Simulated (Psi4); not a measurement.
# B2PLYP/def2-TZVPP (density fitting for correlation) run of CH3Cl (chloromethane)

What is the vertical ionisation energy of CH3Cl (chloromethane) at B2PLYP/def2-TZVPP (density fitting for correlation)? 

The results are computed with Psi4 1.11.

**What was measured.**

NIST CCCBDB quotes, for the gas: vertical ionisation energy 11.29 eV.

The results are compared with them further down.

### 1 The structure to begin with

The species is CH3Cl (5 atoms), meant as a singlet with charge 0. As SMILES, `CCl`. The shape is that of a PBE0-D4/def2-TZVP optimisation.

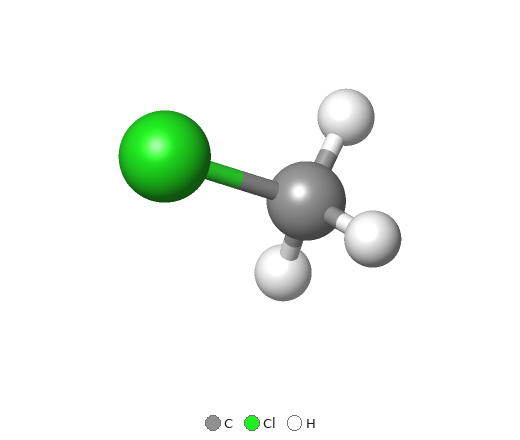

Viewed from a chosen angle; carbon grey, chlorine green, hydrogen white.

### 2 The energy at B2PLYP/def2-TZVPP (density fitting for correlation)

Contents of run.py:

```python
import psi4

psi4.set_memory(1600000000)
psi4.set_num_threads(1)
psi4.core.set_output_file('run.log', False)

mol = psi4.geometry("""
0 1
C     -0.22846789     0.01889726     0.09694295
Cl     2.77676357    -0.54953236    -1.27084082
H     -0.53819400    -1.35191007     1.59625166
H     -1.66295899    -0.18349241    -1.36079178
H     -0.25284536     1.92695373     0.86001436
units bohr
symmetry c1
no_reorient
no_com
""")

psi4.set_options({
    'basis': 'def2-TZVPP',
    'puream': True,
    'e_convergence': 1e-09,
    'd_convergence': 1e-08,
    'scf_type': 'pk',
    'dft_radial_points': 99,
    'dft_spherical_points': 590,
    'num_frozen_docc': 6,
})

e, wfn = psi4.energy("b2plyp", molecule=mol, return_wfn=True)
print('E =', round(e, 9))
```

The run is started by

```sh
$ python run.py
```

run.log:

```text
[...]
  Running in c1 symmetry.
[...]
  Nuclear repulsion =   51.538287124093046
[...]
  Multiplicity = 1
[...]
  Nalpha       = 13
  Nbeta        = 13
[...]
    Number of basis functions: 115
[...]
   @RKS iter   1:  -499.77103575164222   -2.89931e-01   3.60336e-03 ADIIS/DIIS
[...]
   @RKS iter   9:  -499.84623575502712   -3.86535e-11   6.95803e-09 DIIS
[...]
    Orbital Energies [Eh]
    ---------------------
    Doubly Occupied:
       1A   -102.896523     2A    -10.671150     3A     -9.902053
       4A     -7.541704     5A     -7.535854     6A     -7.535854
       7A     -0.969325     8A     -0.776406     9A     -0.521983
      10A     -0.521955    11A     -0.471309    12A     -0.355546
      13A     -0.355540
[...]
  @RKS Final Energy:  -499.84623575502712
   => Energetics <=
    Nuclear Repulsion Energy =             51.5382871240930456
    One-Electron Energy =                -790.8068165139738994
    Two-Electron Energy =                 256.0201418065449843
    DFT Exchange-Correlation Energy =     -16.5978481716912150
    Empirical Dispersion Energy =           0.0000000000000000
    VV10 Nonlocal Energy =                  0.0000000000000000
    Total Energy =                       -499.8462357550271236
[...]
 Multipole Moments:
 ------------------------------------------------------------------------------------
     Multipole            Electronic (a.u.)      Nuclear  (a.u.)        Total (a.u.)
 ------------------------------------------------------------------------------------
 L = 1.  Multiply by 2.5417464519 to convert [e a0] to [Debye]
 Dipole X            :        -44.0738027           43.3801750           -0.6936277
 Dipole Y            :          8.9683270           -8.8371153            0.1312117
 Dipole Z            :         20.2428506          -19.9271620            0.3156886
 Magnitude           :                                                    0.7733014
[...]
```

The script printed:

```text
E = -499.968077984
```

Run time: 9.6 s. Hardware: 1 thread of Intel Xeon 6975P-C (Granite Rapids), shared host; peak memory 0.68 GiB.

### 3 The doublet cation, same level

Contents of ch3cl.dat:

```
memory 1.6 GB

molecule m {
  1 2
  C     -0.120900     0.010000     0.051300
  Cl     1.469400    -0.290800    -0.672500
  H     -0.284800    -0.715400     0.844700
  H     -0.880000    -0.097100    -0.720100
  H     -0.133800     1.019700     0.455100
  units angstrom
  symmetry c1
}

set {
  reference            uks
  puream               true
  e_convergence        1e-09
  d_convergence        1e-08
  scf_type             pk
  dft_radial_points    99
  dft_spherical_points 590
  num_frozen_docc      6
  maxiter              200
}

E = energy("b2plyp/def2-TZVPP")
```

The run is started by

```sh
$ psi4 -n 1 ch3cl.dat ch3cl.out
```

ch3cl.out:

```text
[...]
  Running in c1 symmetry.
[...]
  Nuclear repulsion =   51.538287153676670
[...]
  Multiplicity = 2
[...]
  Nalpha       = 13
  Nbeta        = 12
[...]
    Number of basis functions: 115
[...]
   @UKS iter   1:  -499.35554404423522    1.25558e-01   3.62008e-03 DIIS/ADIIS
[...]
   @UKS iter  13:  -499.44466908478245   -2.84217e-12   3.48762e-09 DIIS
[...]
   @S^2 Observed:                7.566517815E-01
[...]
    Orbital Energies [Eh]
    ---------------------
    Alpha Occupied:
       1A   -103.303883     2A    -10.938631     3A    -10.302424
       4A     -7.954597     5A     -7.936905     6A     -7.931341
       7A     -1.333126     8A     -1.067557     9A     -0.828881
      10A     -0.797018    11A     -0.789581    12A     -0.723320
      13A     -0.683204
    Alpha Virtual:
      14A     -0.192587    15A     -0.110906    16A     -0.064692
      17A     -0.058783    18A     -0.012718    19A      0.023559
      20A      0.030858    21A      0.086848    22A      0.109656
      23A      0.129655    24A      0.148830    25A      0.162872
[...]
  @UKS Final Energy:  -499.44466908478245
   => Energetics <=
    Nuclear Repulsion Energy =             51.5382871536766700
    One-Electron Energy =                -782.0134928870543263
    Two-Electron Energy =                 247.4641343382068044
    DFT Exchange-Correlation Energy =     -16.4335976896116200
    Empirical Dispersion Energy =           0.0000000000000000
    VV10 Nonlocal Energy =                  0.0000000000000000
    Total Energy =                       -499.4446690847824470
[...]
 Multipole Moments:
 ------------------------------------------------------------------------------------
     Multipole            Electronic (a.u.)      Nuclear  (a.u.)        Total (a.u.)
 ------------------------------------------------------------------------------------
 L = 1.  Multiply by 2.5417464519 to convert [e a0] to [Debye]
 Dipole X            :          3.7149593           -4.4075765           -0.6926171
 Dipole Y            :         -0.6772571            0.8338383            0.1565811
 Dipole Z            :         -1.7129641            2.0058950            0.2929309
 Magnitude           :                                                    0.7681436
[...]
```

It took 18 s on 1 thread of Intel Xeon 6975P-C (Granite Rapids), shared host; peak memory 0.68 GiB.

### 4 Summary of results

At B2PLYP/def2-TZVPP (density fitting for correlation), 6 core orbitals frozen:

```
                                                                quantity          value
                                             singlet CH3Cl: total energy  -499.96808 Eh
                        singlet CH3Cl: HOMO energy (SCF part's orbitals)       -9.67 eV
                        singlet CH3Cl: LUMO energy (SCF part's orbitals)        2.02 eV
                      singlet CH3Cl: HOMO–LUMO gap (SCF part's orbitals)       11.70 eV
                                            doublet cation: total energy  -499.55468 Eh
doublet cation: HOMO energy (SCF part's orbitals) (highest over α and β)      -18.22 eV
 doublet cation: LUMO energy (SCF part's orbitals) (lowest over α and β)      -12.20 eV
                                                    doublet cation: ⟨S²⟩          0.757
                      vertical ionisation energy (to the doublet cation)      11.249 eV
```

**Reading.** The vertical ionisation energy comes to 11.25 eV (1085 kJ/mol). The negative HOMO energy of the first species, 9.67 eV, lies 1.57 eV below that difference. The measured vertical value is 11.29 eV (NIST CCCBDB): this level is 0.04 eV (0.4 %) too low.
